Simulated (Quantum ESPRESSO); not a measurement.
Run report: Te, relaxation of cell and atoms (part 1 of 4)

System: Te (3 atoms in the cell).
Method: Kohn-Sham DFT of a periodic cell, PBEsol, PseudoDojo 0.4.1 SR PBEsol standard, no spin polarisation (Quantum ESPRESSO 7.5).

The structure derives from an entry of the Crystallography Open Database.

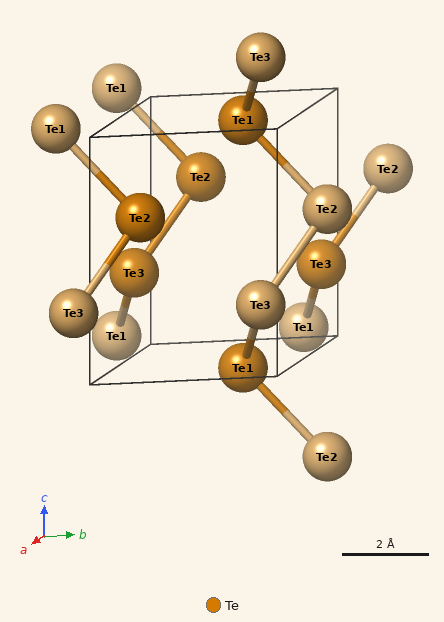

**Figure 1.** The structure as given in the input (ball-and-stick view of the cell of the calculation, seen slightly off an axis; neighbours outside the cell are drawn fainter; atoms are numbered from 1 in the order of the input).

## Summary

- outcome: converged
- space group (tolerance 0.01 Å): P3₁21 (152)
- electrons treated: 48
- free energy: −8545.4001 eV
- Fermi energy: 9.900 eV
- gap on the k-point mesh: 0.42 eV
- pressure: 0.00 GPa
- final volume: 96.13 Å³
- largest force (length of the vector) at the end: under 0.001 eV/Å
- final cell: a = 4.319 Å, b = 4.319 Å, c = 5.952 Å, α = 90.00°, β = 90.00°, γ = 120.00°
- hardware: 1 thread of Arm Neoverse V1, 24 GiB of memory available, shared host
- wall time: 28 min
- peak memory: 0.23 GiB

Notes on the run: SCF correction compared to forces is large.

## Input
```
&CONTROL
  calculation = 'vc-relax'
  prefix = 'pwscf'
  outdir = './tmp'
  pseudo_dir = './pseudo'
  tprnfor = .true.
  tstress = .true.
  disk_io = 'low'
  nstep = 40
  forc_conv_thr = 0.0004
  etot_conv_thr = 1d-05
/
&SYSTEM
  ibrav = 0
  A = 4.454
  nat = 3
  ntyp = 1
  ecutwfc = 80
  nbnd = 33
  occupations = 'smearing'
  smearing = 'fd'
  degauss = 0.00367493
/
&ELECTRONS
  conv_thr = 6d-10
  electron_maxstep = 120
  mixing_beta = 0.5
/
&IONS
  ion_dynamics = 'bfgs'
/
&CELL
  cell_dynamics = 'bfgs'
  press = 0
  press_conv_thr = 0.3
/
ATOMIC_SPECIES
Te   127.6000 Te.upf
CELL_PARAMETERS alat
   1.0000000000    0.0000000000    0.0000000000
  -0.5000000000    0.8660254038    0.0000000000
   0.0000000000    0.0000000000    1.3300404131
ATOMIC_POSITIONS alat
Te     0.3655000000    0.6330645702    0.0000000000
Te    -0.1345000000    0.2329608336    0.8866936088
Te     0.2690000000    0.0000000000    0.4433468043
K_POINTS automatic
7 7 5 0 0 0
```

Launched with:
```bash
OMP_NUM_THREADS=1 pw.x -in pw.in > pw.out
```

## What the program printed
```
This program is part of the open-source Quantum ESPRESSO suite
     for quantum simulation of materials; please cite
         "P. Giannozzi et al., J. Phys.:Condens. Matter 21 395502 (2009);
         "P. Giannozzi et al., J. Phys.:Condens. Matter 29 465901 (2017);
         "P. Giannozzi et al., J. Chem. Phys. 152 154105 (2020);
          URL
     in publications or presentations arising from this work. More details at

     Message from routine setup:
     using ibrav=0 with symmetry is DISCOURAGED, use correct ibrav instead

     G-vector sticks info
     --------------------
     sticks:   dense  smooth     PW     G-vecs:    dense   smooth      PW
     Sum        1555    1555    433                66321    66321    9753

     Using Slab Decomposition

     bravais-lattice index     =            0
     lattice parameter (alat)  =       8.4168  a.u.
     unit-cell volume          =     686.8196 (a.u.)^3
     number of atoms/cell      =            3
     number of atomic types    =            1
     number of electrons       =        48.00
     number of Kohn-Sham states=           33
     kinetic-energy cutoff     =      80.0000  Ry
     charge density cutoff     =     320.0000  Ry
     scf convergence threshold =      6.0E-10
     mixing beta               =       0.5000
     number of iterations used =            8  plain     mixing
     energy convergence thresh.=      1.0E-05
     force convergence thresh. =      4.0E-04
     press convergence thresh. =      3.0E-01
     Exchange-correlation= PBESOL
                           (   1   4  10   8   0   0   0)
     nstep                     =           40

     celldm(1)=   8.416840  celldm(2)=   0.000000  celldm(3)=   0.000000
     celldm(4)=   0.000000  celldm(5)=   0.000000  celldm(6)=   0.000000

     crystal axes: (cart. coord. in units of alat)
               a(1) = (   1.000000   0.000000   0.000000 )
               a(2) = (  -0.500000   0.866025   0.000000 )
               a(3) = (   0.000000   0.000000   1.330040 )

     reciprocal axes: (cart. coord. in units 2 pi/alat)
               b(1) = (  1.000000  0.577350 -0.000000 )
               b(2) = (  0.000000  1.154701  0.000000 )
               b(3) = (  0.000000 -0.000000  0.751857 )

     PseudoPot. # 1 for Te read from file:
     Te.upf
     Pseudo is Norm-conserving + core correction, Zval = 16.0
     Generated using ONCVPSP code by D. R. Hamann
     Using radial grid of 1294 points,  6 beta functions with:
                l(1) =   0
                l(2) =   0
                l(3) =   1
                l(4) =   1
                l(5) =   2
                l(6) =   2

     atomic species   valence    mass     pseudopotential
     Te               16.00   127.60000     Te( 1.00)

      6 Sym. Ops. (no inversion) found ( 4 have fractional translation)

   Cartesian axes

     site n.     atom                  positions (alat units)
         1        Te     tau(   1) = (   0.3655000   0.6330646   0.0000000  )
         2        Te     tau(   2) = (  -0.1345000   0.2329608   0.8866936  )
         3        Te     tau(   3) = (   0.2690000   0.0000000   0.4433468  )

     number of k points=    32  Fermi-Dirac smearing, width (Ry)=  0.0037
                       cart. coord. in units 2pi/alat
        k(    1) = (   0.0000000   0.0000000   0.0000000), wk =   0.0081633
        k(    2) = (   0.0000000   0.0000000   0.1503714), wk =   0.0163265
        k(    3) = (   0.0000000   0.0000000   0.3007427), wk =   0.0163265
        k(    4) = (   0.0000000   0.1649572   0.0000000), wk =   0.0489796
        k(    5) = (   0.0000000   0.1649572   0.1503714), wk =   0.0489796
        k(    6) = (   0.0000000   0.1649572   0.3007427), wk =   0.0489796
        k(    7) = (   0.0000000   0.3299144   0.0000000), wk =   0.0489796
        k(    8) = (   0.0000000   0.3299144   0.1503714), wk =   0.0489796
        k(    9) = (   0.0000000   0.3299144   0.3007427), wk =   0.0489796
        k(   10) = (   0.0000000   0.4948717   0.0000000), wk =   0.0489796
        k(   11) = (   0.0000000   0.4948717   0.1503714), wk =   0.0489796
        k(   12) = (   0.0000000   0.4948717   0.3007427), wk =   0.0489796
        k(   13) = (   0.1428571   0.2474358   0.0000000), wk =   0.0489796
        k(   14) = (   0.1428571   0.2474358   0.1503714), wk =   0.0979592
        k(   15) = (   0.1428571   0.2474358   0.3007427), wk =   0.0979592
        k(   16) = (   0.1428571   0.4123930   0.0000000), wk =   0.0979592
        k(   17) = (   0.1428571   0.4123930   0.1503714), wk =   0.0979592
        k(   18) = (   0.1428571   0.4123930   0.3007427), wk =   0.0979592
        k(   19) = (   0.1428571   0.5773503   0.0000000), wk =   0.0489796
        k(   20) = (   0.1428571   0.5773503   0.1503714), wk =   0.0979592
        k(   21) = (   0.1428571   0.5773503   0.3007427), wk =   0.0979592
        k(   22) = (   0.2857143   0.4948717   0.0000000), wk =   0.0489796
        k(   23) = (   0.2857143   0.4948717   0.1503714), wk =   0.0979592
        k(   24) = (   0.2857143   0.4948717   0.3007427), wk =   0.0979592
        k(   25) = (   0.0000000   0.1649572  -0.1503714), wk =   0.0489796
        k(   26) = (   0.0000000   0.1649572  -0.3007427), wk =   0.0489796
        k(   27) = (   0.0000000   0.3299144  -0.1503714), wk =   0.0489796
        k(   28) = (   0.0000000   0.3299144  -0.3007427), wk =   0.0489796
        k(   29) = (   0.0000000   0.4948717  -0.1503714), wk =   0.0489796
        k(   30) = (   0.0000000   0.4948717  -0.3007427), wk =   0.0489796
        k(   31) = (  -0.1428571   0.4123930  -0.1503714), wk =   0.0979592
        k(   32) = (  -0.1428571   0.4123930  -0.3007427), wk =   0.0979592

     Dense  grid:    66321 G-vectors     FFT dimensions: (  48,  48,  72)

     Initial potential from superposition of free atoms

     starting charge      47.9994, renormalised to      48.0000
     Starting wfcs are   27 randomized atomic wfcs +    6 random wfcs

     Self-consistent Calculation

     iteration #  1     ecut=    80.00 Ry     beta= 0.50
     Davidson diagonalization with overlap
     ethr =  1.00E-02,  avg # of iterations =  6.7

     Threshold (ethr) on eigenvalues was too large:
     Diagonalizing with lowered threshold

     Davidson diagonalization with overlap
     ethr =  3.17E-05,  avg # of iterations =  8.3

     total energy              =    -628.07190025 Ry
     estimated scf accuracy    <       0.01466217 Ry

     iteration #  2     ecut=    80.00 Ry     beta= 0.50
     Davidson diagonalization with overlap
     ethr =  3.05E-05,  avg # of iterations =  1.0

     total energy              =    -628.07258081 Ry
     estimated scf accuracy    <       0.00232026 Ry

     iteration #  3     ecut=    80.00 Ry     beta= 0.50
     Davidson diagonalization with overlap
     ethr =  4.83E-06,  avg # of iterations =  1.9

     total energy              =    -628.07269524 Ry
     estimated scf accuracy    <       0.00019390 Ry

     iteration #  4     ecut=    80.00 Ry     beta= 0.50
     Davidson diagonalization with overlap
     ethr =  4.04E-07,  avg # of iterations =  2.9

     total energy              =    -628.07271009 Ry
     estimated scf accuracy    <       0.00000702 Ry

     iteration #  5     ecut=    80.00 Ry     beta= 0.50
     Davidson diagonalization with overlap
     ethr =  1.46E-08,  avg # of iterations =  2.0

     total energy              =    -628.07271136 Ry
     estimated scf accuracy    <       0.00000012 Ry

     iteration #  6     ecut=    80.00 Ry     beta= 0.50
     Davidson diagonalization with overlap
     ethr =  2.51E-10,  avg # of iterations =  3.2

     total energy              =    -628.07271139 Ry
     estimated scf accuracy    <       0.00000001 Ry

     iteration #  7     ecut=    80.00 Ry     beta= 0.50
     Davidson diagonalization with overlap
     ethr =  2.45E-11,  avg # of iterations =  2.0

     End of self-consistent calculation

          k = 0.0000 0.0000 0.0000 (  8245 PWs)   bands (ev):

   -28.4193 -28.4193 -28.3720 -28.3683 -28.3683 -28.2975 -28.2449 -28.2431
   -28.2431 -28.2160 -28.2135 -28.2135 -28.1949 -28.1700 -28.1700  -4.7345
    -1.4359  -1.4359   5.8487   6.1507   6.1507   7.2256   7.2256   8.0675
     9.9103   9.9103  10.5013  13.8509  13.8509  14.7607  15.2277  15.2281
    15.4842

          k = 0.0000 0.0000 0.1504 (  8276 PWs)   bands (ev):

   -28.4325 -28.4023 -28.3740 -28.3732 -28.3596 -28.3061 -28.2454 -28.2451
   -28.2399 -28.2156 -28.2147 -28.2131 -28.1904 -28.1715 -28.1703  -4.5901
    -2.5342  -0.3092   5.5996   5.9324   6.3982   7.3618   7.3687   8.0569
     9.6476   9.7013  10.1201  13.3864  14.5157  14.6804  14.9896  15.3804
    15.4187

          k = 0.0000 0.0000 0.3007 (  8276 PWs)   bands (ev):

   -28.4396 -28.3868 -28.3774 -28.3769 -28.3457 -28.3257 -28.2462 -28.2458
   -28.2375 -28.2159 -28.2147 -28.2136 -28.1814 -28.1739 -28.1728  -4.1614
    -3.4649   0.5235   5.0554   6.1381   6.3409   7.5647   7.7274   7.9868
     9.3300   9.4069   9.5100  12.9461  14.1122  14.2967  16.0601  16.1004
    16.5761

          k = 0.0000 0.1650 0.0000 (  8249 PWs)   bands (ev):

   -28.4189 -28.4183 -28.3720 -28.3681 -28.3679 -28.2979 -28.2459 -28.2428
   -28.2422 -28.2164 -28.2138 -28.2129 -28.1985 -28.1702 -28.1674  -4.5968
    -1.4803  -1.3982   4.9598   5.5519   5.8717   7.6047   7.9285   8.2469
     9.6137   9.8111  10.3424  13.3835  13.8171  15.0190  15.4061  15.6565
    15.9466

          k = 0.0000 0.1650 0.1504 (  8278 PWs)   bands (ev):

   -28.4321 -28.4015 -28.3736 -28.3730 -28.3594 -28.3063 -28.2459 -28.2450
   -28.2394 -28.2167 -28.2138 -28.2131 -28.1940 -28.1729 -28.1666  -4.4541
    -2.4772  -0.4095   5.1115   5.1600   5.9885   7.7962   7.9564   8.1088
     9.5130   9.5643  10.2870  12.8940  14.6309  14.7857  15.2570  16.0721
    16.2179

          k = 0.0000 0.1650 0.3007 (  8296 PWs)   bands (ev):

   -28.4394 -28.3862 -28.3772 -28.3763 -28.3453 -28.3255 -28.2463 -28.2462
   -28.2370 -28.2173 -28.2138 -28.2131 -28.1848 -28.1774 -28.1674  -4.0341
    -3.3651   0.2739   4.8692   5.5994   6.1261   7.2310   7.5487   7.7576
     9.5973   9.7851  10.5645  13.0105  13.9701  14.7839  15.5732  16.3789
    17.1385

          k = 0.0000 0.3299 0.0000 (  8285 PWs)   bands (ev):

   -28.4179 -28.4161 -28.3721 -28.3677 -28.3669 -28.2986 -28.2472 -28.2421
   -28.2411 -28.2170 -28.2146 -28.2120 -28.2049 -28.1706 -28.1634  -4.2175
    -1.7031  -1.3036   4.1561   4.8629   5.4117   6.9952   7.9513   8.1105
     9.7192   9.9201  11.1534  12.4069  14.4138  15.6171  16.4783  16.9329
    17.6551

          k = 0.0000 0.3299 0.1504 (  8282 PWs)   bands (ev):

   -28.4311 -28.3996 -28.3731 -28.3726 -28.3587 -28.3067 -28.2470 -28.2446
   -28.2384 -28.2180 -28.2134 -28.2125 -28.2002 -28.1747 -28.1615  -4.0780
    -2.3988  -0.6700   3.9994   4.6032   5.5244   7.6734   7.8196   8.3925
     9.5434  10.0482  10.2700  12.2539  15.1372  15.8491  16.5693  16.6548
    17.7069

          k = 0.0000 0.3299 0.3007 (  8301 PWs)   bands (ev):

   -28.4390 -28.3850 -28.3766 -28.3751 -28.3445 -28.3250 -28.2471 -28.2462
   -28.2362 -28.2190 -28.2133 -28.2121 -28.1901 -28.1813 -28.1615  -3.6860
    -3.1249  -0.3241   3.9994   4.9761   5.7178   6.9860   7.1798   8.1999
     9.9658  10.5205  10.7152  12.8523  14.8029  15.6396  16.2849  16.5030
    17.6965

          k = 0.0000 0.4949 0.0000 (  8308 PWs)   bands (ev):

   -28.4170 -28.4144 -28.3722 -28.3673 -28.3661 -28.2990 -28.2481 -28.2416
   -28.2404 -28.2174 -28.2152 -28.2114 -28.2091 -28.1711 -28.1610  -3.7677
    -2.0915  -1.2181   4.0316   4.5026   5.2041   5.7160   7.8989   8.1059
     9.7154   9.7973  11.8346  12.4193  15.7967  17.0986  17.7059  17.7716
    18.8835

          k = 0.0000 0.4949 0.1504 (  8302 PWs)   bands (ev):

   -28.4304 -28.3982 -28.3732 -28.3717 -28.3583 -28.3067 -28.2480 -28.2442
   -28.2377 -28.2187 -28.2140 -28.2115 -28.2044 -28.1753 -28.1592  -3.6427
    -2.4038  -1.0235   3.6523   4.3405   5.2703   7.0238   7.5103   7.6092
     9.8764  10.4309  11.3297  12.1709  15.8997  16.8109  17.4270  18.3401
    18.7291

          k = 0.0000 0.4949 0.3007 (  8296 PWs)   bands (ev):

   -28.4387 -28.3841 -28.3764 -28.3740 -28.3439 -28.3244 -28.2480 -28.2461
   -28.2357 -28.2199 -28.2132 -28.2113 -28.1940 -28.1835 -28.1583  -3.3332
    -2.8419  -0.9614   3.3000   4.8905   5.4450   6.6442   6.9396   8.6280
     9.7078  10.5571  11.2907  13.0702  14.5987  17.1682  17.3491  17.5400
    18.0003

          k = 0.1429 0.2474 0.0000 (  8284 PWs)   bands (ev):

   -28.4181 -28.4167 -28.3721 -28.3678 -28.3672 -28.2984 -28.2469 -28.2422
   -28.2414 -28.2169 -28.2145 -28.2122 -28.2033 -28.1701 -28.1647  -4.3368
    -1.5766  -1.3759   4.4116   4.6977   5.9588   7.1808   7.8335   7.8407
    10.0367  10.2306  10.5905  13.1592  13.3332  15.5142  16.1109  16.6510
    17.2354

          k = 0.1429 0.2474 0.1504 (  8298 PWs)   bands (ev):

   -28.4315 -28.4001 -28.3735 -28.3724 -28.3589 -28.3065 -28.2470 -28.2445
   -28.2387 -28.2175 -28.2142 -28.2121 -28.1987 -28.1729 -28.1640  -4.2019
    -2.3664  -0.6743   4.4693   4.8481   5.8531   6.7803   7.4928   8.4230
     9.7180  10.3421  10.8596  13.0208  13.9563  15.3756  15.7383  16.3622
    17.1351

          k = 0.1429 0.2474 0.3007 (  8298 PWs)   bands (ev):

   -28.4392 -28.3853 -28.3770 -28.3753 -28.3448 -28.3250 -28.2471 -28.2460
   -28.2364 -28.2186 -28.2137 -28.2120 -28.1891 -28.1794 -28.1635  -3.8064
    -3.1715  -0.1845   4.5234   5.1244   5.6754   6.5262   7.5106   7.9846
     9.6591  10.7563  11.1308  13.3085  14.1403  15.1083  15.5992  16.2965
    17.1360

          k = 0.1429 0.4124 0.0000 (  8317 PWs)   bands (ev):

   -28.4170 -28.4150 -28.3722 -28.3673 -28.3665 -28.2989 -28.2480 -28.2415
   -28.2406 -28.2172 -28.2153 -28.2114 -28.2083 -28.1698 -28.1625  -3.9017
    -1.8544  -1.3661   4.1090   4.3963   5.5324   6.3781   7.1401   7.4136
    10.4423  10.6930  11.7033  12.6042  14.1086  16.4579  17.3049  17.9082
    18.4724

          k = 0.1429 0.4124 0.1504 (  8301 PWs)   bands (ev):
```
